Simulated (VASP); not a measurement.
# NbC (Niobocarbide): structure and properties in VASP

Aim: relax NbC (Niobocarbide), then compute properties on the relaxed cell. The steps: relaxing cell and atoms (PBEsol + D3(BJ)), second relaxation, density, ELF and potential (PBEsol + D3(BJ)), band structure (PBEsol + D3(BJ)), density of states (PBEsol + D3(BJ)), zone-centre phonons (PBEsol + D3(BJ)), volume scan with PBEsol + D3(BJ) and fit for PBEsol + D3(BJ). The start is a cell from a database of measured crystal structures.

Program: VASP 6.6.1. Level of theory: PBEsol with D3(BJ); plane waves and PAW (Nb_sv, C). Results are calculated unless marked as measured.

**1. The structure**

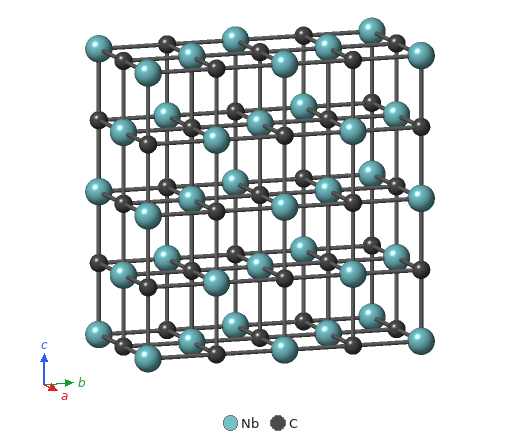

The cell as given, slightly off an axis (niobium teal, carbon dark grey). 1×2×2 cells are drawn. This picture shows the conventional cell, with its axes. Some periodic images of atoms are drawn too.

Structure file:

```
Nb C
1.0
     0.00000    2.23455    2.23455
     2.23455    0.00000    2.23455
     2.23455    2.23455    0.00000
Nb C
1 1
Direct
  0.00000 0.00000 0.00000
  0.50000 0.50000 0.50000
```

**2. Relaxing cell and atoms (PBEsol + D3(BJ))**

Properties are meant for the cell that this level of theory prefers, so cell and atoms are relaxed first (ISIF = 3) until forces and stress are small; EDIFFG sets the threshold. PBEsol restores the gradient expansion of exchange and is tuned for the cells of solids. A dispersion term adds the long-range attraction that semilocal functionals lack. D3 with Becke-Johnson damping keeps a finite attraction at short range.

Contents of INCAR:

```
SYSTEM = NbC
PREC = Accurate
ENCUT = 520
EDIFF = 1E-06
NELM = 100
ISMEAR = 0
SIGMA = 0.05
LREAL = .FALSE.
ALGO = Normal
GGA = PS
IVDW = 12
NBANDS = 14
LASPH = .TRUE.
LORBIT = 11
LWAVE = .FALSE.
LCHARG = .FALSE.
KPAR = 2
IBRION = 2
NSW = 60
ISIF = 3
EDIFFG = -0.01
```

Contents of POSCAR:

```
NbC
1.0
    0.0000000000      2.2345500000      2.2345500000
    2.2345500000      0.0000000000      2.2345500000
    2.2345500000      2.2345500000      0.0000000000
Nb C
1 1
Direct
    0.0000000000      0.0000000000      0.0000000000
    0.5000000000      0.5000000000      0.5000000000
```

Contents of KPOINTS:

```
Automatic mesh
0
Gamma
9 9 9
0 0 0
```

Potentials, in the order of the species: Nb_sv and C (PBE family, release 64).

On the command line:

```console
$ mpirun -np 2 vasp_std
```

The log of the run:

```text
[banner, memory and clock lines left out]
running    2 mpi-ranks, on    1 nodes
 distrk:  each k-point on    1 cores,    2 groups
 distr:  one band on    1 cores,    1 groups

 POSCAR found type information on POSCAR NbC
 POSCAR found :  2 types and       2 ions
|                                                                             |
|               ----> ADVICE to this user running VASP <----                  |
|                                                                             |
|     You enforced a specific xc type in the INCAR file but a different       |
|     [... a line on the potential file left out ...]
|     I HOPE YOU KNOW WHAT YOU ARE DOING!                                     |
|                                                                             |

 LDA part: xc-table for (Slater+PW92), standard interpolation
 POSCAR, INCAR and KPOINTS ok, starting setup
 FFT: planning ... GRIDC
 FFT: planning ... GRID_SOFT
 FFT: planning ... GRID
 WAVECAR not read
 entering main loop
       N       E                     dE             d eps       ncg     rms          rms(c)
DAV:   1     0.141415711612E+03    0.14142E+03   -0.90074E+03   980   0.122E+03
DAV:   2    -0.182568248589E+02   -0.15967E+03   -0.15099E+03  1172   0.430E+02
DAV:   3    -0.250804145176E+02   -0.68236E+01   -0.66453E+01  1416   0.757E+01
DAV:   4    -0.254479989178E+02   -0.36758E+00   -0.36713E+00  1360   0.174E+01
DAV:   5    -0.254569128660E+02   -0.89139E-02   -0.89127E-02  1442   0.225E+00    0.129E+01
DAV:   6    -0.219735618089E+02    0.34834E+01   -0.91295E+00  1480   0.320E+01    0.364E+00
DAV:   7    -0.218558354538E+02    0.11773E+00   -0.53959E-01  1250   0.800E+00    0.244E+00
DAV:   8    -0.218494167782E+02    0.64187E-02   -0.17334E-01  1386   0.395E+00    0.124E+00
DAV:   9    -0.218408032015E+02    0.86136E-02   -0.39872E-02  1232   0.174E+00    0.418E-01
DAV:  10    -0.218408214744E+02   -0.18273E-04   -0.24296E-03  1288   0.507E-01    0.432E-02
DAV:  11    -0.218408079451E+02    0.13529E-04   -0.12022E-04  1470   0.121E-01    0.171E-02
DAV:  12    -0.218408067671E+02    0.11780E-05   -0.38820E-06  1188   0.243E-02    0.432E-03
DAV:  13    -0.218408066657E+02    0.10141E-06   -0.28911E-07   724   0.658E-03
   1 F= -.22763808E+02 E0= -.22761897E+02  d E =-.227638E+02
 curvature:   0.00 expect dE= 0.000E+00 dE for cont linesearch  0.000E+00
 trial: gam= 0.00000 g(F)=  0.586E-64 g(S)=  0.175E+00 ort = 0.000E+00 (trialstep = 0.100E+01)
 search vector abs. value=  0.175E+00
 bond charge predicted
       N       E                     dE             d eps       ncg     rms          rms(c)
DAV:   1    -0.232465113608E+02   -0.14057E+01   -0.52526E+01  1108   0.103E+02    0.119E+01
DAV:   2    -0.218208703084E+02    0.14256E+01   -0.37029E+00  1226   0.279E+01    0.392E+00
DAV:   3    -0.215517576550E+02    0.26911E+00   -0.10951E+00  1546   0.887E+00    0.125E+00
DAV:   4    -0.215742971072E+02   -0.22539E-01   -0.11141E-01  1766   0.293E+00    0.125E+00
DAV:   5    -0.216027649214E+02   -0.28468E-01   -0.30390E-02  1744   0.125E+00    0.303E-01
DAV:   6    -0.216065968583E+02   -0.38319E-02   -0.13975E-02  1810   0.973E-01    0.892E-02
DAV:   7    -0.216064698397E+02    0.12702E-03   -0.38289E-04  1374   0.174E-01    0.915E-03
DAV:   8    -0.216064750238E+02   -0.51841E-05   -0.42370E-05  1592   0.460E-02    0.814E-03
DAV:   9    -0.216064743914E+02    0.63241E-06   -0.43021E-06  1146   0.267E-02
   2 F= -.22643502E+02 E0= -.22642093E+02  d E =0.120306E+00
[...]
3 F= -.22791877E+02 E0= -.22790076E+02  d E =-.280684E-01
 curvature:  -0.14 expect dE=-0.180E-04 dE for cont linesearch -0.180E-04
 ZBRENT: interpolating
 opt :   0.3148  next Energy=   -22.791894 (dE=-0.281E-01)
 bond charge predicted
       N       E                     dE             d eps       ncg     rms          rms(c)
DAV:   1    -0.218348606382E+02    0.70354E-03   -0.29189E-03  1130   0.768E-01    0.819E-02
DAV:   2    -0.218347823715E+02    0.78267E-04   -0.26307E-04  1284   0.230E-01    0.303E-02
DAV:   3    -0.218347656214E+02    0.16750E-04   -0.42049E-05  1492   0.531E-02    0.840E-03
DAV:   4    -0.218347656947E+02   -0.73328E-07   -0.14609E-05  1768   0.356E-02    0.916E-03
DAV:   5    -0.218347670372E+02   -0.13425E-05   -0.43278E-07   698   0.678E-03    0.485E-03
DAV:   6    -0.218347686381E+02   -0.16009E-05   -0.22511E-06  1220   0.114E-02    0.102E-03
DAV:   7    -0.218347686973E+02   -0.59188E-07   -0.23315E-07   562   0.488E-03
   4 F= -.22791899E+02 E0= -.22790100E+02  d E =-.280906E-01
 curvature:  -0.14 expect dE=-0.374E-06 dE for cont linesearch -0.374E-06
 trial: gam=-0.00393 g(F)=  0.521E-58 g(S)=  0.272E-05 ort = 0.689E-03 (trialstep = 0.863E+00)
 search vector abs. value=  0.142E-09
 reached required accuracy - stopping structural energy minimisation
```

Elapsed: 9 s, on 2 MPI ranks of Intel Xeon 6975P-C (Granite Rapids), shared host; peak memory 0.29 GiB.

Lines that name or quote the potential files are left out of all logs, and their timing lines are given in words.

From OUTCAR (step 2):

```text
ion  position               nearest neighbor table
   1  0.000  0.000  0.000-   2 2.23   2 2.23   2 2.23   2 2.23   2 2.23   2 2.23
   2  0.500  0.500  0.500-   1 2.23   1 2.23   1 2.23   1 2.23   1 2.23   1 2.23

  LATTYP: Found a face centered cubic cell.
 ALAT       =     4.4691000000

 Subroutine GETGRP returns: Found 48 space group operations
 (whereof 48 operations were pure point group operations)

The static configuration has the point symmetry O_h .

 Found     35 irreducible k-points:

   k-points           NKPTS =     35   k-points in BZ     NKDIM =     35   number of bands    NBANDS=     14

   dimension x,y,z NGX =    24 NGY =   24 NGZ =   24
   dimension x,y,z NGXF=    48 NGYF=   48 NGZF=   48

   ENCUT  =  520.0 eV  38.22 Ry    6.18 a.u.   5.88  5.88  5.88*2*pi/ulx,y,z

   NELECT =      17.0000    total number of electrons

 k-points in reciprocal lattice and weights: Automatic mesh
   0.00000000  0.00000000  0.00000000       0.001
   0.11111111  0.00000000  0.00000000       0.011
   0.22222222  0.00000000  0.00000000       0.011
   0.33333333  0.00000000  0.00000000       0.011
   0.44444444  0.00000000  0.00000000       0.011
   0.11111111  0.11111111  0.00000000       0.008
   0.22222222  0.11111111  0.00000000       0.033
   0.33333333  0.11111111  0.00000000       0.033
   0.44444444  0.11111111  0.00000000       0.033
[...]
-0.33333333  0.44444444  0.11111111       0.033
  -0.33333333  0.44444444  0.22222222       0.033

 Edisp (eV)   -0.95631

 average (electrostatic) potential at core
       1 -76.0286       2 -42.0407

 E-fermi :  12.9649

 k-point     1 :       0.0000    0.0000    0.0000
  band No.  band energies     occupation
    ...
      7      11.6088      2.00000
      8      11.6088      2.00000
      9      12.7466      2.00000
     10      12.7466      2.00000
     11      12.7466      2.00000
     12      13.3846      0.00000
     13      13.3846      0.00000
     14      21.0320      0.00000

 k-point     2 :       0.1111    0.0000    0.0000
  band No.  band energies     occupation
    ...
      6      10.4392      2.00000
      7      10.8279      2.00000
      8      10.8279      2.00000
      9      12.1718      2.00000
     10      12.1718      2.00000
     11      13.3408      0.00000
     12      15.3896      0.00000
     13      15.3896      0.00000
     14      21.5649      0.00000

 k-point     3 :       0.2222    0.0000    0.0000
  band No.  band energies     occupation
    ...
      6       8.6326      2.00000
      7       9.3358      2.00000
      8       9.3358      2.00000
      9      12.9638      1.02493
     10      12.9638      1.02493
     11      14.0018      0.00000
     12      17.9151      0.00000
     13      17.9151      0.00000
     14      22.4008      0.00000

 Edisp (eV)   -0.95713

  Total      -0.00613    -0.00613    -0.00613    -0.00000    -0.00000     0.00000
  in kB      -0.45589    -0.45589    -0.45589    -0.00000    -0.00000     0.00000
  external pressure =       -0.46 kB  Pullay stress =        0.00 kB

  energy-cutoff  :      520.00
  volume of cell :       21.53
      direct lattice vectors                 reciprocal lattice vectors
     0.000000000  2.208176147  2.208176147    -0.226431211  0.226431211  0.226431211
     2.208176147 -0.000000000  2.208176147     0.226431211 -0.226431211  0.226431211
     2.208176147  2.208176147  0.000000000     0.226431211  0.226431211 -0.226431211

 POSITION                                       TOTAL-FORCE (eV/Angst)
 -----------------------------------------------------------------------------------
      0.00000      2.20818      2.20818        -0.000000      0.000000     -0.000000
      2.20818      2.20818      2.20818         0.000000     -0.000000      0.000000
 -----------------------------------------------------------------------------------
    total drift:                               -0.000000     -0.000000     -0.000000

  FREE ENERGIE OF THE ION-ELECTRON SYSTEM (eV)
  ---------------------------------------------------
  free  energy   TOTEN  =       -22.7918989754 eV

  energy  without entropy=      -22.7883013388  energy(sigma->0) =      -22.79010016

 reached required accuracy - stopping structural energy minimisation

 total charge
# of ion       s       p       d       tot
------------------------------------------
    1        2.173   6.095   2.450  10.719
    2        0.880   1.546   0.000   2.426
--------------------------------------------------
tot          3.053   7.641   2.450  13.145

[... 3 further parts left out ...]
```

CONTCAR:

```
NbC
   1.00000000000000
     0.0000000000000000    2.2081761472934591    2.2081761472934591
     2.2081761472934591   -0.0000000000000000    2.2081761472934591
     2.2081761472934591    2.2081761472934591    0.0000000000000000
  Nb              C
     1     1
Direct
     1.0000000000000000    0.0000000000000000    0.0000000000000000
     0.5000000000000000    0.5000000000000000    0.5000000000000000
```

This run has no spin polarisation. Its electron count is odd, so without a moment it is a metal by construction. The k-mesh is coarse for a metal. The PAW data sets were made with PBE, which is usual practice but a small mismatch for other functionals. Dispersion corrections of this kind ignore metallic screening and tend to overbind metals. The run keeps the 48 symmetry operations of its start, so it cannot find a distortion of lower symmetry.

Step by step:

```
step  energy less that of the first step (eV)  largest force (eV/Å)  pressure (GPa)  volume (Å³)
   1                                   0.0000                0.0000          -11.16        22.32
   2                                   0.1203                0.0000           31.16        19.90
   3                                  -0.0281                0.0000           -0.31        21.55
   4                                  -0.0281                0.0000           -0.05        21.53
```

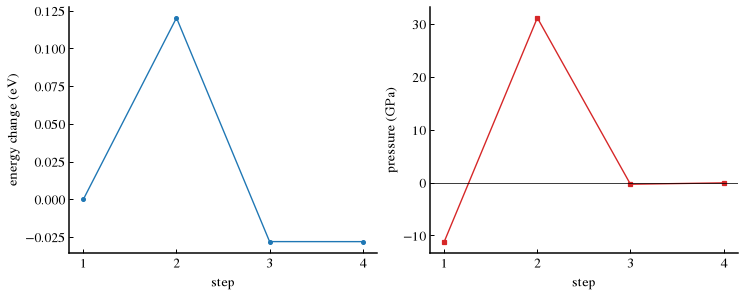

Energy and pressure along the relaxation.

```csv
"conventional cell, symmetrised",before,after,change
a (Å),4.469,4.416,-1.2 %
b (Å),4.469,4.416,-1.2 %
c (Å),4.469,4.416,-1.2 %
volume (Å³/atom),11.16,10.77,-3.5 %
```

The relaxed structure:

```xyz
2
Lattice="0.0000 2.2082 2.2082 2.2082 0.0000 2.2082 2.2082 2.2082 0.0000" Properties=species:S:1:pos:R:3 pbc="T T T"
Nb    0.0000    0.0000    0.0000
C     2.2082    2.2082    2.2082
```

Numbers from this step:

* electrons: 17
* bands: 14
* irreducible k-points: 35
* symmetry operations: 48
* free energy (TOTEN): -22.79 eV
* energy at zero smearing: -22.79 eV
* Fermi energy: 12.96 eV
* pressure: -0.04559 GPa
* metallic: yes
* SCF cycles over all ionic steps: 38

It ends with forces that vanish by symmetry and a pressure of -0.05 GPa. The volume lies -3.5 % from that of the database's start, which holds the thermal and zero-point expansion of its experiment.

**3. Second relaxation**

The basis stayed that of the start cell while the cell moved. A rerun from the cell reached resets it; the error of the finite cutoff stays.

INCAR is that of step 2.

Contents of POSCAR:

```
NbC
1.0
    0.0000000000      2.2081761473      2.2081761473
    2.2081761473      0.0000000000      2.2081761473
    2.2081761473      2.2081761473      0.0000000000
Nb C
1 1
Direct
    0.0000000000      0.0000000000      0.0000000000
    0.5000000000      0.5000000000      0.5000000000
```

KPOINTS is that of step 2.

On the command line:

```console
$ mpirun -np 2 vasp_std
```

The log of the run:

```text
[banner, memory and clock lines left out]
running    2 mpi-ranks, on    1 nodes
 distrk:  each k-point on    1 cores,    2 groups
 distr:  one band on    1 cores,    1 groups

 POSCAR found type information on POSCAR NbC
 POSCAR found :  2 types and       2 ions
 [... a notice as in an earlier step ...]

 LDA part: xc-table for (Slater+PW92), standard interpolation
 POSCAR, INCAR and KPOINTS ok, starting setup
 FFT: planning ... GRIDC
 FFT: planning ... GRID_SOFT
 FFT: planning ... GRID
 WAVECAR not read
 entering main loop
       N       E                     dE             d eps       ncg     rms          rms(c)
DAV:   1     0.145344112816E+03    0.14534E+03   -0.91342E+03   980   0.122E+03
DAV:   2    -0.175179817103E+02   -0.16286E+03   -0.15593E+03  1094   0.429E+02
DAV:   3    -0.250223413507E+02   -0.75044E+01   -0.72786E+01  1432   0.791E+01
DAV:   4    -0.254108428847E+02   -0.38850E+00   -0.38817E+00  1352   0.177E+01
DAV:   5    -0.254280885223E+02   -0.17246E-01   -0.17241E-01  1528   0.281E+00    0.135E+01
DAV:   6    -0.219355333718E+02    0.34926E+01   -0.88230E+00  1488   0.321E+01    0.371E+00
DAV:   7    -0.218460440497E+02    0.89489E-01   -0.49791E-01  1214   0.767E+00    0.259E+00
DAV:   8    -0.218421188451E+02    0.39252E-02   -0.15711E-01  1398   0.370E+00    0.126E+00
DAV:   9    -0.218339920829E+02    0.81268E-02   -0.35059E-02  1166   0.155E+00    0.379E-01
DAV:  10    -0.218341528492E+02   -0.16077E-03   -0.24282E-03  1352   0.535E-01    0.449E-02
DAV:  11    -0.218341362268E+02    0.16622E-04   -0.11680E-04  1432   0.128E-01    0.162E-02
DAV:  12    -0.218341344351E+02    0.17917E-05   -0.49529E-06  1284   0.251E-02    0.270E-03
DAV:  13    -0.218341343871E+02    0.47967E-07   -0.23037E-07   754   0.549E-03
   1 F= -.22791265E+02 E0= -.22789466E+02  d E =-.227913E+02
 curvature:   0.00 expect dE= 0.000E+00 dE for cont linesearch  0.000E+00
 trial: gam= 0.00000 g(F)=  0.610E-61 g(S)=  0.453E-05 ort = 0.000E+00 (trialstep = 0.100E+01)
 search vector abs. value=  0.453E-05
 reached required accuracy - stopping structural energy minimisation
```

Elapsed: 3.2 s, on 2 MPI ranks; peak memory 0.28 GiB.

OUTCAR, selected parts (step 3):

```text
  LATTYP: Found a face centered cubic cell.
 ALAT       =     4.4163522946

The static configuration has the point symmetry O_h .

 Found     35 irreducible k-points:

   ENCUT  =  520.0 eV  38.22 Ry    6.18 a.u.   5.81  5.81  5.81*2*pi/ulx,y,z

   NELECT =      17.0000    total number of electrons

 E-fermi :  12.9651

 k-point     1 :       0.0000    0.0000    0.0000
  band No.  band energies     occupation
    ...
      7      11.6090      2.00000
      8      11.6090      2.00000
      9      12.7469      2.00000
     10      12.7469      2.00000
     11      12.7469      2.00000
     12      13.3850      0.00000
     13      13.3850      0.00000
     14      21.0323      0.00000

 k-point     2 :       0.1111    0.0000    0.0000
  band No.  band energies     occupation
    ...
      6      10.4394      2.00000
      7      10.8281      2.00000
      8      10.8281      2.00000
      9      12.1720      2.00000
     10      12.1720      2.00000
     11      13.3410      0.00000
     12      15.3899      0.00000
     13      15.3899      0.00000
     14      21.5653      0.00000

 Edisp (eV)   -0.95713

  Total      -0.00791    -0.00791    -0.00791     0.00000     0.00000    -0.00000
  in kB      -0.58836    -0.58836    -0.58836     0.00000     0.00000    -0.00000
  external pressure =       -0.59 kB  Pullay stress =        0.00 kB

  energy-cutoff  :      520.00
  volume of cell :       21.53
      direct lattice vectors                 reciprocal lattice vectors
     0.000000000  2.208176147  2.208176147    -0.226431211  0.226431211  0.226431211
     2.208176147  0.000000000  2.208176147     0.226431211 -0.226431211  0.226431211
     2.208176147  2.208176147  0.000000000     0.226431211  0.226431211 -0.226431211

 POSITION                                       TOTAL-FORCE (eV/Angst)
 -----------------------------------------------------------------------------------
      0.00000      0.00000      0.00000         0.000000      0.000000     -0.000000
      2.20818      2.20818      2.20818         0.000000      0.000000      0.000000
 -----------------------------------------------------------------------------------
    total drift:                                0.000000     -0.000000     -0.000000

  FREE ENERGIE OF THE ION-ELECTRON SYSTEM (eV)
  ---------------------------------------------------
  free  energy   TOTEN  =       -22.7912646652 eV

  energy  without entropy=      -22.7876669172  energy(sigma->0) =      -22.78946579

 total charge
# of ion       s       p       d       tot
------------------------------------------
    1        2.173   6.095   2.451  10.719
    2        0.881   1.546   0.000   2.427
--------------------------------------------------
tot          3.054   7.641   2.451  13.146

[... 5 parts as in an earlier step ...]

[... 6 further parts left out ...]
```

CONTCAR:

```
NbC
   1.00000000000000
     0.0000000000000000    2.2081761473000001    2.2081761473000001
     2.2081761473000001    0.0000000000000000    2.2081761473000001
     2.2081761473000001    2.2081761473000001    0.0000000000000000
  Nb              C
     1     1
Direct
     0.0000000000000000    0.0000000000000000    0.0000000000000000
     0.5000000000000000    0.5000000000000000    0.5000000000000000
```

Little changed from the start: no atom moved by 0.005 Å and no cell edge by 0.1 %.

Numbers from this step:

```yaml
fermi_energy: 12.97 eV
pressure: -0.05884 GPa
scf_cycles_over_all_ionic_steps: 13
```

It ends with forces that vanish by symmetry and a pressure of -0.06 GPa. The volume moved by under 0.01 %: the run met its threshold at the first step.

(Part 1 of 4 ends here.)

[Lines on the potential files, build, host, timing and source positions are cut from VASP's logs without a mark.]

[Logs are printed without paths, hosts, clocks, repeated set-up lines and the standing remarks that a program may print on its own settings, such as how far it seeks lower states.]

[Hosts, paths, dates, database ids (printed as entryN), source tags and the programs' standing remarks are cut or masked in the printed files.]

[A measured line is paired with the nearest computed mode of its activity, which favours agreement.]

[In band tables of VASP the shares of atoms and orbitals are scaled to a sum of 1 inside the atoms' spheres.]
